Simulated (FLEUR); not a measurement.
# SrMn2P2: which magnetic order is lowest, part 3 of 3

Aim: find out whether SrMn2P2 carries moments, and which collinear order costs least.

FLEUR MaX-R8.1; LDA (VWN); all-electron FLAPW, Dirac cores, scalar-relativistic bands. The settings are cheaper than careful work needs.

So far. Step 3 (Run 2 (antiferro +-)): It lies 7.87 meV a seeded atom under the first start, and its largest moment is 2.42 μB against 1.87 μB. Step 4 (Order 3, typed as no spin polarisation): It lies 146 meV a seeded atom over the first start.

## (5) Another try

An input with a fault is tried, to see how the program answers.

Contents of inp.xml:

```
<?xml version="1.0" encoding="UTF-8" standalone="no"?>
<fleurInput fleurInputVersion="0.39">
   <comment>
      SrMn2P2
   </comment>
   <calculationSetup>
      <cutoffs Kmax="4.4" Gmax="13.2" GmaxXC="13.2" numbands="0"/>
      <scfLoop itmax="60" minDistance="0.00002" maxIterBroyd="15" imix="straight" alpha="0.003" precondParam="0.5" spinf="2.0" sdNocoIR="T"/>
      <coreElectrons ctail="T" frcor="F" kcrel="0" coretail_lmax="0"/>
      <xcFunctional name="vwn" relativisticCorrections="F"/>
      <magnetism jspins="2"/>
      <soc l_soc="F" theta="0.0" phi="0.0" spav="F"/>
      <expertModes spex="0" secvar="F"/>
      <geometryOptimization l_f="F" forcealpha="1.0" forcemix="BFGS" epsdisp="0.00001" epsforce="0.00001"/>
      <ldaU l_linMix="F" mixParam="0.05" spinf="1.0"/>
   </calculationSetup>
   <cell>
      <bzIntegration valenceElectrons="50.0" mode="hist" fermiSmearingEnergy="0.00183747">
         <kPointListSelection listName="default-1"/>
         <xi:include xmlns:xi="http://www.w3.org/2001/XInclude" href="kpts.xml"> </xi:include>
      </bzIntegration>
      <xi:include xmlns:xi="http://www.w3.org/2001/XInclude" href="sym.xml"> </xi:include>
      <bulkLattice scale="1.0">
         <bravaisMatrix>
            <row-1>    7.2787079598246507     0.0000000000000000     0.0000000000000000</row-1>
            <row-2>   -3.6393539799028765     6.3035459999352748     0.0000000000000000</row-2>
            <row-3>    0.0000000000000000     0.0000000000000000    13.4657102631900738</row-3>
         </bravaisMatrix>
      </bulkLattice>
   </cell>
   <atomSpecies>
      <species name="Strontium (Sr)" element="Sr" atomicNumber="38">
         <mtSphere radius="2.8" gridPoints="925" logIncrement="0.014"/>
         <atomicCutoffs lmax="12" lnonsphr="8"/>
         <electronConfig flipSpins="F">
            <coreConfig>(1s1/2) (2s1/2) (2p1/2) (2p3/2) (3s1/2) (3p1/2) (3p3/2) (3d3/2) (3d5/2)</coreConfig>
            <valenceConfig>(4s1/2) (4p1/2) (4p3/2) (5s1/2)</valenceConfig>
         </electronConfig>
         <energyParameters s="5" p="5" d="4" f="4"/>
         <lo type="SCLO" l="0" n="4" eDeriv="0"/>
         <lo type="SCLO" l="1" n="4" eDeriv="0"/>
      </species>
      <species name="Manganese 3.500" element="Mn" atomicNumber="25">
         <mtSphere radius="2.53" gridPoints="837" logIncrement="0.015"/>
         <atomicCutoffs lmax="12" lnonsphr="8"/>
         <electronConfig flipSpins="F">
            <coreConfig>(1s1/2) (2s1/2) (2p1/2) (2p3/2)</coreConfig>
            <valenceConfig>(3s1/2) (3p1/2) (3p3/2) (4s1/2) (3d3/2) (3d5/2)</valenceConfig>
            <stateOccupation state="(3d3/2)" spinUp="1.25" spinDown="0.75"/>
            <stateOccupation state="(3d5/2)" spinUp="3.0" spinDown="0.0"/>
         </electronConfig>
         <energyParameters s="4" p="4" d="3" f="4"/>
         <lo type="SCLO" l="0" n="3" eDeriv="0"/>
         <lo type="SCLO" l="1" n="3" eDeriv="0"/>
      </species>
      <species name="Phosphorous (P)" element="P" atomicNumber="15">
         <mtSphere radius="1.65" gridPoints="547" logIncrement="0.021"/>
         <atomicCutoffs lmax="12" lnonsphr="8"/>
         <electronConfig flipSpins="F">
            <coreConfig>(1s1/2) (2s1/2) (2p1/2) (2p3/2)</coreConfig>
            <valenceConfig>(3s1/2) (3p1/2) (3p3/2)</valenceConfig>
            <stateOccupation state="(3p1/2)" spinUp="0.500000" spinDown="0.500000"/>
            <stateOccupation state="(3p3/2)" spinUp="1.000000" spinDown="1.000000"/>
         </electronConfig>
         <energyParameters s="3" p="3" d="3" f="4"/>
      </species>
   </atomSpecies>
   <atomGroups>
      <atomGroup species="Strontium (Sr)">
         <relPos label="                   1">.0000000000 .0000000000 .0000000000</relPos>
         <force calculate="T" relaxXYZ="TTT"/>
      </atomGroup>
      <atomGroup species="Manganese 3.500">
         <relPos label="                   2">-1.000/3.000 1.000/3.000 .3877740000</relPos>
         <relPos label="                   3">1.000/3.000 -1.000/3.000 -.3877740000</relPos>
         <force calculate="T" relaxXYZ="TTT"/>
      </atomGroup>
      <atomGroup species="Phosphorous (P)">
         <relPos label="                   4">-1.000/3.000 1.000/3.000 -.2940590000</relPos>
         <relPos label="                   5">1.000/3.000 -1.000/3.000 .2940590000</relPos>
         <force calculate="T" relaxXYZ="TTT"/>
      </atomGroup>
   </atomGroups>
   <output dos="F" band="F" slice="F">
      <bandDOS minEnergy="-.5*Htr" maxEnergy="0.5*Htr" sigma="0.015" storeEVData="T"/>
      <plotting iplot="0" polar="F">
         <plot TwoD="T" vec1="  1.0  0.0  0.0" vec2="  0.0  1.0  0.0" vec3="  0.0  0.0  1.0" zero="  0.0  0.0  0.0" file="plot"/>
      </plotting>
      <moessbauerParams electricFieldGradient="F" isomerShift="F" coreHyperfine="F" valenceHyperfine="F"/>
   </output>
</fleurInput>
```

Contents of crystal.txt:

```
SrMn2P2
&input film=F cartesian=F /
3.85172637721  0.00000000000  0.00000000000
-1.92586318860  3.33569289109  0.00000000000
0.00000000000  0.00000000000  7.12574700000
1.8897261246
1.0 1.0 1.0

5
38 0.00000000000  0.00000000000  0.00000000000
25 0.66666666667  0.33333333333  0.38777400000 : 3.500
25 0.33333333333  0.66666666667  0.61222600000 : 3.500
15 0.66666666667  0.33333333333  0.70594100000
15 0.33333333333  0.66666666667  0.29405900000

&kpt div1=6 div2=6 div3=6 gamma=T /
```

Started as:

```console
OMP_NUM_THREADS=1 inpgen -f crystal.txt > inpgen.log  # inp.xml is then edited as shown
OMP_NUM_THREADS=1 mpirun -n 4 fleur_MPI > fleur.log
```

Log:

```text
[banner, memory and clock lines left out]
Welcome to FLEUR        (www.flapw.de)
      MaX-Release 8.1          (www.max-centre.eu)

 ========== k-point set info ==========
 Selected k-point list: default-1
 k-point list type: mesh
 0 x 0 x 0
 Number of k points: 36

 [... set-up left out ...]
 Iteration:     1   Distance:      13.85187579 me/bohr^3
 Iteration:     2   Distance:      13.82769983 me/bohr^3
 Iteration:     3   Distance:      13.80369969 me/bohr^3
 Iteration:     4   Distance:      13.77977158 me/bohr^3
 Iteration:     5   Distance:      13.75592179 me/bohr^3
 Iteration:     6   Distance:      13.73180851 me/bohr^3
 Iteration:     7   Distance:      13.70748994 me/bohr^3
 Iteration:     8   Distance:      13.68274950 me/bohr^3
[... lines left out ...]
[... 31 iterations left out ...]
[... lines left out ...]
 Iteration:    46   Distance:      12.74888228 me/bohr^3
 Iteration:    47   Distance:      12.73044352 me/bohr^3
 Iteration:    48   Distance:      12.71228902 me/bohr^3
 Iteration:    49   Distance:      12.69427911 me/bohr^3
 Iteration:    50   Distance:      12.67670208 me/bohr^3
 Iteration:    51   Distance:      12.65934584 me/bohr^3

--- out.xml (last complete iteration) ---
<iteration numberForCurrentRun="   50" overallNumber="   50">
         [... left out ...]
         <bandgap value="0.0067590556" units="eV"/>
         <sumValenceSingleParticleEnergies value="-29.0734232661" units="Htr"/>
         <FermiEnergy value="0.2640643804" units="Htr"/>
         [... left out ...]
         <magneticMomentsInMTSpheres units="muBohr">
            <globalMagMoment atomType="1" vec="0.00000   0.00000   0.00649"/>
            <globalMagMoment atomType="2" vec="0.00000   0.00000   2.57651"/>
            <globalMagMoment atomType="3" vec="0.00000   0.00000  -0.05439"/>
         </magneticMomentsInMTSpheres>
         [... left out ...]
         <totalEnergy value="    -6171.4642580282" units="Htr">
            <sumOfEigenvalues value="    -3586.6725533142">
               <coreElectrons value="-3557.5991300481"/>
               <valenceElectrons value="-29.0734232661"/>
            </sumOfEigenvalues>
         [... left out ...]
            <freeEnergy value="-6171.4652950657"/>
            <extrapolationTo0K value="-6171.4647765470"/>
         </totalEnergy>
         <densityConvergence units="me/bohr^3">
            <chargeDensity spin="1" distance="7.2345945304"/>
            <chargeDensity spin="2" distance="7.4095890418"/>
            <overallChargeDensity distance="7.3337548342"/>
            <spinDensity distance="12.6767020794"/>
         </densityConvergence>
      </iteration>
```

Elapsed: 4 min, on 4 MPI ranks of Intel Xeon 6975P-C (Granite Rapids), shared host; peak memory 0.48 GiB.

The run was cut off at its time limit.

The fault in the input: linear mixing far too weak.

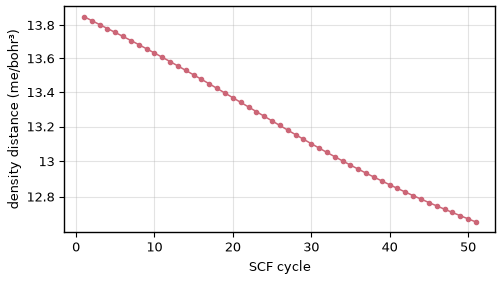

Distance of input and output densities by cycle.

After 51 cycles the density distance stands at 13 me/bohr³, falling at every cycle, but slowly.

Each cycle moves so little that the limit comes first; a mixer with history is the cure.

## (6) Ranking

Free energies are divided by the number of seeded atoms.

Orders:

| start | final state | typed order kept | energy over the lowest (meV a seeded atom) | largest sphere moment (μB) | net moment (μB a primitive cell) | mesh matched | CPU time (s) |
| --- | --- | --- | --- | --- | --- | --- | --- |
| ferro ++ | ferromagnetic | yes | 7.87 | 1.874 | 3.599 | yes | 513.1 |
| antiferro +- | antiferromagnetic | yes | 0 | 2.418 | 0 | yes | 1051 |
| no spin polarisation | non-magnetic | - | 153.9 | 0 | 0 | yes | 200.1 |

## (7) Results

- lowest state found: antiferromagnetic (typed antiferro +-)
- largest site spin moment: 2.42 μB
- next finished state: ferromagnetic, 7.87 meV a seeded atom higher
- energy gained by spin polarisation: 154 meV a seeded atom

**Reading.** The lowest state found is antiferromagnetic, reached from the start antiferro +-, with moments up to 2.42 μB. The next finished state costs 7.9 meV a seeded atom. Only 3 starts were tried; other patterns of signs, canted and longer-period orders were not.

[Logs and program files are shortened in this print: banners, set-up blocks, solver, clock and traceback lines can be left out without a mark of their own.]

[Logs are printed without paths, hosts, clocks, repeated set-up lines and the standing remarks that a program may print on its own settings, such as how far it seeks lower states.]

[Hosts, paths, dates, database ids (printed as entryN), source tags and the programs' standing remarks are cut or masked in the printed files.]

[Where a cell is said to come from a database of computed structures, the database is the Materials Project.]
